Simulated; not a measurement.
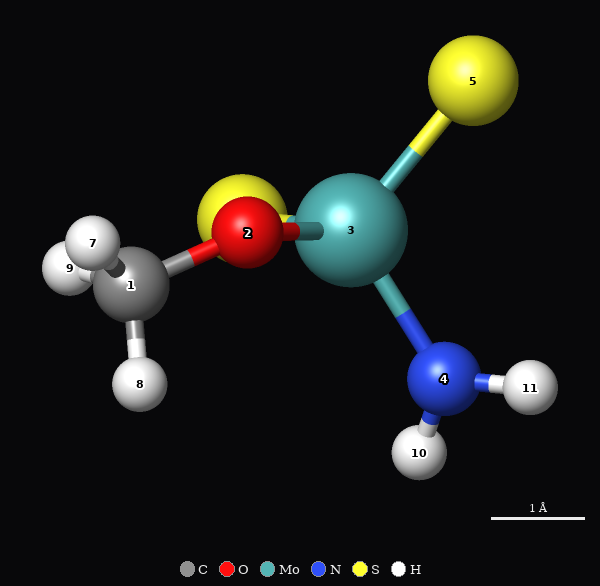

Figure 1. The structure as given in the input (ball-and-stick view, seen at a tilt; atoms are numbered from 1 in the order of the input). Sticks mark near contacts. Bond lengths as drawn: C–H 1.09 Å, C–O 1.41 Å, H–N 1.01 Å, Mo–N 1.91 Å, Mo–O 1.85 Å and Mo–S 2.11 Å.

CH5MoNOS2: molecular dynamics (part 1 of 3)

- system: CH5MoNOS2, SMILES C[O][Mo]([NH2])(=[S])=[S]
- method: RKS revPBE/def2-SVP

The geometry comes from this level: PBE0-D4/def2-TZVP. Figures and captions count atoms from 1; the log counts them from 0 in places.

### Input
```yaml
crystal:
  periodic: [false, false, false]
  atoms:
    - {symbol: C, position_ang: [-0.523410, -1.172795, 1.554478]}
    - {symbol: O, position_ang: [0.512298, -0.477001, 0.907772]}
    - {symbol: Mo, position_ang: [0.537789, 0.925312, -0.293731]}
    - {symbol: N, position_ang: [0.226656, 0.289593, -2.068880]}
    - {symbol: S, position_ang: [2.424323, 1.860884, -0.232585]}
    - {symbol: S, position_ang: [-1.023386, 2.250591, 0.195662]}
    - {symbol: H, position_ang: [-0.092744, -1.741314, 2.382212]}
    - {symbol: H, position_ang: [-1.006503, -1.867855, 0.860718]}
    - {symbol: H, position_ang: [-1.272750, -0.475576, 1.942114]}
    - {symbol: H, position_ang: [-0.682801, 0.275594, -2.505362]}
    - {symbol: H, position_ang: [0.965829, 0.075566, -2.721698]}
basis:
  gaussian: {orbitals: def2-SVP}
hamiltonian: {xc: {name: revPBE}}
md: {timestep: 1 fs, n_steps: 50, ensemble: nvt_langevin, temperature: 1000, initial_velocities: maxwell_boltzmann, friction: 0.01, seed: 911}
```

Hardware: 4 threads of Arm Neoverse V1, 23 GiB of memory available, shared host.

Launched with:
```bash
dft run in.yaml --threads 4 --pin off --events-out ev --progress --plain --max-ram 11315MiB
```

### The program's output
```
Functional definition: revPBE
  name "revPBE"
  cite "Zhang & Yang, Phys. Rev. Lett. 80, 890 (1998) doi:10.1103/PhysRevLett.80.890"
  cite "Perdew, Burke & Ernzerhof, Phys. Rev. Lett. 77, 3865 (1996) doi:10.1103/PhysRevLett.77.3865"
  parameter kappa = 1.245
  parameter beta = 0.06672455060314922
  exchange = pbe_x(kappa = kappa, mu = beta*pi^2/3)
  correlation = pbe_c(beta = beta)
1476 factors; their error is unknown
mean field evaluation 1: about -28158.5218 eV, gradient 8.0e1 eV
mean field evaluation 2: about -28016.0641 eV, gradient 2.4e2 eV
mean field evaluation 4: about -28150.2392 eV, gradient 1.0e2 eV
mean field evaluation 8: about -28172.5212 eV, gradient 4.1e0 eV
mean field evaluation 16: about -28172.4962 eV, gradient 2.9e-2 eV
mean field -28172.49623224 eV, -1035.3201405312 hartree, gradient 3.6e-5 eV, S^2 0.000000; 0 other end points of the search recorded, 0 dependent functions left out
the calculation of the forces begins
reference -28172.49631736 eV, -1035.3201436592 hartree; 36, 36 occupied and 98, 98 virtual orbitals, 1476 factors
md step     0: t =     0.00 fs  T =   909.1 K  F+E_penalty+E_count = -28172.49623224 eV  E_kin = 1.292600 eV  (36 SCF iters)
these checks for a lower state are left out or cut short: starts, cluster_reference, orbital_swaps, neighbouring_geometries, increment
1476 factors; their error is unknown
mean field -28172.44293975 eV, -1035.3181820681 hartree, gradient 1.2e-5 eV, S^2 0.000000; 0 other end points of the search recorded, 0 dependent functions left out
the calculation of the forces begins
reference -28172.44302484 eV, -1035.3181851952 hartree; 36, 36 occupied and 98, 98 virtual orbitals, 1476 factors
md step     1: t =     1.00 fs  T =   984.5 K  F+E_penalty+E_count = -28172.44293975 eV  E_kin = 1.399808 eV  (37 SCF iters)
[... from here on the SCF iterations and repeated set-up lines of each step are left out, up to the last step ...]
md step     2: t =     2.00 fs  T =   862.6 K  F+E_penalty+E_count = -28172.35755534 eV  E_kin = 1.226445 eV  (37 SCF iters)
md step     3: t =     3.00 fs  T =   790.0 K  F+E_penalty+E_count = -28172.26689291 eV  E_kin = 1.123210 eV  (37 SCF iters)
md step     4: t =     4.00 fs  T =   684.9 K  F+E_penalty+E_count = -28172.16767451 eV  E_kin = 0.973871 eV  (37 SCF iters)
md step     5: t =     5.00 fs  T =   632.1 K  F+E_penalty+E_count = -28172.08281167 eV  E_kin = 0.898777 eV  (37 SCF iters)
md step     6: t =     6.00 fs  T =   631.8 K  F+E_penalty+E_count = -28172.02746432 eV  E_kin = 0.898400 eV  (37 SCF iters)
md step     7: t =     7.00 fs  T =   619.1 K  F+E_penalty+E_count = -28171.99500744 eV  E_kin = 0.880281 eV  (36 SCF iters)
md step     8: t =     8.00 fs  T =   578.7 K  F+E_penalty+E_count = -28171.96769659 eV  E_kin = 0.822768 eV  (38 SCF iters)
md step     9: t =     9.00 fs  T =   564.6 K  F+E_penalty+E_count = -28171.94326770 eV  E_kin = 0.802746 eV  (37 SCF iters)
md step    10: t =    10.00 fs  T =   475.7 K  F+E_penalty+E_count = -28171.93662420 eV  E_kin = 0.676411 eV  (37 SCF iters)
md step    11: t =    11.00 fs  T =   506.1 K  F+E_penalty+E_count = -28171.96849709 eV  E_kin = 0.719640 eV  (37 SCF iters)
md step    12: t =    12.00 fs  T =   531.3 K  F+E_penalty+E_count = -28172.01614029 eV  E_kin = 0.755377 eV  (36 SCF iters)
md step    13: t =    13.00 fs  T =   522.4 K  F+E_penalty+E_count = -28172.02909164 eV  E_kin = 0.742803 eV  (37 SCF iters)
md step    14: t =    14.00 fs  T =   533.6 K  F+E_penalty+E_count = -28172.01120063 eV  E_kin = 0.758730 eV  (37 SCF iters)
md step    15: t =    15.00 fs  T =   567.1 K  F+E_penalty+E_count = -28171.99353141 eV  E_kin = 0.806307 eV  (38 SCF iters)
md step    16: t =    16.00 fs  T =   567.6 K  F+E_penalty+E_count = -28171.98912384 eV  E_kin = 0.806981 eV  (38 SCF iters)
md step    17: t =    17.00 fs  T =   640.3 K  F+E_penalty+E_count = -28172.00393585 eV  E_kin = 0.910418 eV  (37 SCF iters)
md step    18: t =    18.00 fs  T =   661.3 K  F+E_penalty+E_count = -28172.03826592 eV  E_kin = 0.940229 eV  (38 SCF iters)
md step    19: t =    19.00 fs  T =   756.6 K  F+E_penalty+E_count = -28172.07798416 eV  E_kin = 1.075745 eV  (35 SCF iters)
md step    20: t =    20.00 fs  T =   766.7 K  F+E_penalty+E_count = -28172.12394437 eV  E_kin = 1.090105 eV  (37 SCF iters)
md step    21: t =    21.00 fs  T =   780.1 K  F+E_penalty+E_count = -28172.15477400 eV  E_kin = 1.109144 eV  (37 SCF iters)
md step    22: t =    22.00 fs  T =   711.6 K  F+E_penalty+E_count = -28172.16587025 eV  E_kin = 1.011839 eV  (37 SCF iters)
md step    23: t =    23.00 fs  T =   659.1 K  F+E_penalty+E_count = -28172.16665808 eV  E_kin = 0.937087 eV  (37 SCF iters)
md step    24: t =    24.00 fs  T =   665.0 K  F+E_penalty+E_count = -28172.16083777 eV  E_kin = 0.945473 eV  (37 SCF iters)
md step    25: t =    25.00 fs  T =   687.1 K  F+E_penalty+E_count = -28172.14544350 eV  E_kin = 0.976910 eV  (37 SCF iters)
md step    26: t =    26.00 fs  T =   669.5 K  F+E_penalty+E_count = -28172.11448565 eV  E_kin = 0.951909 eV  (37 SCF iters)
md step    27: t =    27.00 fs  T =   659.8 K  F+E_penalty+E_count = -28172.03997662 eV  E_kin = 0.938162 eV  (37 SCF iters)
md step    28: t =    28.00 fs  T =   565.3 K  F+E_penalty+E_count = -28171.93607327 eV  E_kin = 0.803729 eV  (37 SCF iters)
md step    29: t =    29.00 fs  T =   510.2 K  F+E_penalty+E_count = -28171.85528806 eV  E_kin = 0.725389 eV  (37 SCF iters)
md step    30: t =    30.00 fs  T =   497.3 K  F+E_penalty+E_count = -28171.82775404 eV  E_kin = 0.707032 eV  (38 SCF iters)
md step    31: t =    31.00 fs  T =   463.2 K  F+E_penalty+E_count = -28171.82650006 eV  E_kin = 0.658645 eV  (38 SCF iters)
md step    32: t =    32.00 fs  T =   437.9 K  F+E_penalty+E_count = -28171.81661393 eV  E_kin = 0.622672 eV  (38 SCF iters)
md step    33: t =    33.00 fs  T =   492.1 K  F+E_penalty+E_count = -28171.78738465 eV  E_kin = 0.699677 eV  (38 SCF iters)
md step    34: t =    34.00 fs  T =   502.0 K  F+E_penalty+E_count = -28171.76008356 eV  E_kin = 0.713795 eV  (38 SCF iters)
md step    35: t =    35.00 fs  T =   526.9 K  F+E_penalty+E_count = -28171.76367396 eV  E_kin = 0.749216 eV  (38 SCF iters)
md step    36: t =    36.00 fs  T =   523.7 K  F+E_penalty+E_count = -28171.77051818 eV  E_kin = 0.744674 eV  (38 SCF iters)
md step    37: t =    37.00 fs  T =   510.1 K  F+E_penalty+E_count = -28171.76588269 eV  E_kin = 0.725267 eV  (38 SCF iters)
md step    38: t =    38.00 fs  T =   466.7 K  F+E_penalty+E_count = -28171.75014658 eV  E_kin = 0.663553 eV  (25 SCF iters)
md step    39: t =    39.00 fs  T =   458.0 K  F+E_penalty+E_count = -28171.71824659 eV  E_kin = 0.651157 eV  (38 SCF iters)
md step    40: t =    40.00 fs  T =   450.8 K  F+E_penalty+E_count = -28171.68026673 eV  E_kin = 0.641004 eV  (38 SCF iters)
md step    41: t =    41.00 fs  T =   422.3 K  F+E_penalty+E_count = -28171.66121018 eV  E_kin = 0.600487 eV  (38 SCF iters)
md step    42: t =    42.00 fs  T =   487.3 K  F+E_penalty+E_count = -28171.68795976 eV  E_kin = 0.692811 eV  (38 SCF iters)
md step    43: t =    43.00 fs  T =   498.5 K  F+E_penalty+E_count = -28171.72714538 eV  E_kin = 0.708817 eV  (38 SCF iters)
md step    44: t =    44.00 fs  T =   514.3 K  F+E_penalty+E_count = -28171.76023965 eV  E_kin = 0.731228 eV  (37 SCF iters)
md step    45: t =    45.00 fs  T =   584.4 K  F+E_penalty+E_count = -28171.80920102 eV  E_kin = 0.830895 eV  (38 SCF iters)
md step    46: t =    46.00 fs  T =   656.7 K  F+E_penalty+E_count = -28171.88374921 eV  E_kin = 0.933784 eV  (38 SCF iters)
md step    47: t =    47.00 fs  T =   823.6 K  F+E_penalty+E_count = -28171.94824696 eV  E_kin = 1.170987 eV  (37 SCF iters)
md step    48: t =    48.00 fs  T =   924.5 K  F+E_penalty+E_count = -28171.95122361 eV  E_kin = 1.314450 eV  (37 SCF iters)
md step    49: t =    49.00 fs  T =   917.2 K  F+E_penalty+E_count = -28171.92361802 eV  E_kin = 1.304156 eV  (37 SCF iters)
these checks for a lower state are left out or cut short: starts, cluster_reference, orbital_swaps, neighbouring_geometries, increment
1476 factors; their error is unknown
mean field -28171.88528794 eV, -1035.2976887420 hartree, gradient 1.4e-5 eV, S^2 0.000000; 0 other end points of the search recorded, 0 dependent functions left out
the calculation of the forces begins
reference -28171.88537359 eV, -1035.2976918896 hartree; 36, 36 occupied and 98, 98 virtual orbitals, 1476 factors
1476 factors; their error is unknown
mean field -28171.88528794 eV, -1035.2976887420 hartree, gradient 1.9e-5 eV, S^2 0.000000; 1 other end points of the search recorded, 0 dependent functions left out
the calculation of the forces begins
reference -28171.88537359 eV, -1035.2976918896 hartree; 36, 36 occupied and 98, 98 virtual orbitals, 1476 factors
md step    50: t =    50.00 fs  T =   835.5 K  F+E_penalty+E_count = -28171.88528794 eV  E_kin = 1.187964 eV  (25 SCF iters)
```

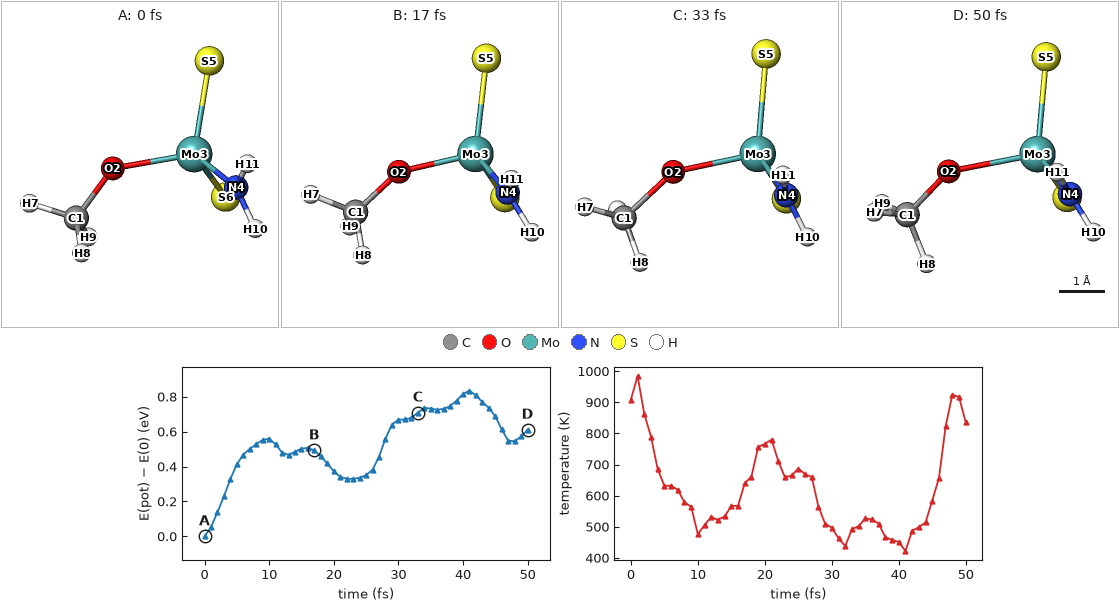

Figure 2. Frames of the molecular dynamics (ball-and-stick, seen at a tilt) above the curves, on which the letters mark them. The trajectory kept here has 51 frames over 50 fs. The temperature starts at 909 K, ranges from 422 to 984 K and averages 580 K over the second half. The potential energy ends 0.611 eV above its first value. After an unweighted best fit of the last frame on the first, the root-mean-square displacement is 0.54 Å, and H9 has moved furthest (1.00 Å).

```
Total energy: -28171.88537359 eV, -1035.2976918896 hartree
Atom 0 at    -0.501141    -1.148189     1.695715 Å, force    -1.277279     0.074951     0.197372 eV/Å
Atom 1 at     0.423146    -0.582370     0.815089 Å, force     0.494470     2.716793    -1.591705 eV/Å
Atom 2 at     0.523820     1.000292    -0.451114 Å, force    -0.881230    -1.320793     2.684036 eV/Å
Atom 3 at    -0.054647     0.159562    -2.101399 Å, force     1.231113     1.031821     1.588811 eV/Å
Atom 4 at     2.571133     1.742757    -0.345745 Å, force    -0.714712    -0.326269    -0.350562 eV/Å
Atom 5 at    -0.904816     2.503734     0.217032 Å, force     0.781070    -0.692386    -0.568880 eV/Å
Atom 6 at    -0.181753    -2.201554     1.695196 Å, force    -0.454354    -0.626706     0.318356 eV/Å
Atom 7 at    -1.626821    -1.060963     1.354358 Å, force     1.594954    -0.112927     0.455076 eV/Å
Atom 8 at    -0.422056    -0.779747     2.778451 Å, force     0.008225     0.011018    -0.928858 eV/Å
Atom 9 at    -0.918518     0.267101    -2.584721 Å, force    -0.953060    -0.131604    -0.853411 eV/Å
Atom 10 at     0.641237    -0.500629    -2.411758 Å, force     0.170803    -0.623898    -0.950235 eV/Å
Dipole moment:    -0.458003    -0.604913    -0.342515 e Å
```

### Trajectory as extended XYZ (Å, eV, eV/Å), 41 of the 51 frames kept, from step=0 to step=50
```
11
Properties=species:S:1:pos:R:3:forces:R:3 step=0 time_fs=0.0 energy=-28172.49623 temperature=909.1
C    -0.5234   -1.1728    1.5545    0.1461   0.0162  -0.0318
O     0.5123   -0.4770    0.9078    0.3018  -0.3119   0.2886
Mo    0.5378    0.9253   -0.2937    0.0407  -0.2744  -0.2409
N     0.2267    0.2896   -2.0689    0.0270   0.0023   0.1881
S     2.4243    1.8609   -0.2326    1.0265   0.5049   0.0280
S    -1.0234    2.2506    0.1957   -0.8429   0.7284   0.2590
H    -0.0927   -1.7413    2.3822    0.1900  -0.3549   0.4881
H    -1.0065   -1.8679    0.8607   -0.3024  -0.4185  -0.3419
H    -1.2728   -0.4756    1.9421   -0.4423   0.3355   0.2452
H    -0.6828    0.2756   -2.5054   -0.6446  -0.0468  -0.3648
H     0.9658    0.0756   -2.7217    0.5002  -0.1808  -0.5175
11
Properties=species:S:1:pos:R:3:forces:R:3 step=1 time_fs=1.0 energy=-28172.44294 temperature=984.5
C    -0.5174   -1.1676    1.5440    0.1301  -0.0594   0.9616
O     0.4978   -0.4687    0.8918    0.6269  -0.5281   0.3870
Mo    0.5377    0.9259   -0.2928    0.0284  -0.0636  -0.6609
N     0.2157    0.2749   -2.0674    1.3104   0.0095   0.6393
S     2.4272    1.8530   -0.2291    1.0997   0.5210   0.0313
S    -1.0172    2.2551    0.1978   -0.8961   0.7740   0.2747
H    -0.0652   -1.7514    2.3862   -0.1884   0.0832  -0.1646
H    -1.0103   -1.8534    0.8543   -0.4070  -0.5072  -0.3833
H    -1.2500   -0.4421    1.9455   -0.2875  -0.0576   0.1729
H    -0.6871    0.2969   -2.4730   -1.3864  -0.0797  -0.9267
H     0.9823    0.0451   -2.6989   -0.0302  -0.0921  -0.3314
11
Properties=species:S:1:pos:R:3:forces:R:3 step=2 time_fs=2.0 energy=-28172.35755 temperature=862.6
C    -0.5109   -1.1624    1.5345   -0.0799  -0.0904   1.6251
O     0.4836   -0.4612    0.8743    0.9204  -0.7811   0.5161
Mo    0.5376    0.9266   -0.2922    0.0367   0.1957  -1.1049
N     0.2062    0.2606   -2.0649    1.8881  -0.0594   0.6125
S     2.4305    1.8455   -0.2269    1.1613   0.5295   0.0386
S    -1.0112    2.2595    0.2003   -0.9479   0.8193   0.2938
H    -0.0378   -1.7598    2.3844   -0.4644   0.3899  -0.5850
H    -1.0166   -1.8440    0.8473   -0.4214  -0.4699  -0.3110
H    -1.2298   -0.4078    1.9480   -0.1071  -0.4873   0.0855
H    -0.7030    0.3140   -2.4502   -1.3508  -0.0995  -1.0840
H     0.9979    0.0068   -2.6792   -0.6350   0.0533  -0.0867
11
Properties=species:S:1:pos:R:3:forces:R:3 step=4 time_fs=4.0 energy=-28172.16768 temperature=684.9
C    -0.4964   -1.1515    1.5238   -0.8370  -0.2325   1.6958
O     0.4606   -0.4447    0.8412    1.2796  -1.4147   0.9321
Mo    0.5360    0.9283   -0.2917    0.1212   0.8572  -1.9798
N     0.1935    0.2330   -2.0580    0.6635   0.0663   0.0332
S     2.4368    1.8314   -0.2235    1.2411   0.5301   0.0533
S    -1.0010    2.2688    0.2074   -1.0415   0.9001   0.3322
H     0.0129   -1.7698    2.3513   -0.6751   0.5828  -0.6852
H    -1.0348   -1.8337    0.8286   -0.1605  -0.0539   0.1554
H    -1.1986   -0.3531    1.9529    0.1671  -1.1474  -0.0008
H    -0.7632    0.3451   -2.4230    0.5477  -0.3337  -0.5756
H     1.0130   -0.0596   -2.6453   -1.3062   0.2457   0.0396
```

Run time: the run behind this (11 atoms in its input) took 1.8 min on 4 threads of Arm Neoverse V1. The machine was shared, and the program was a development build.
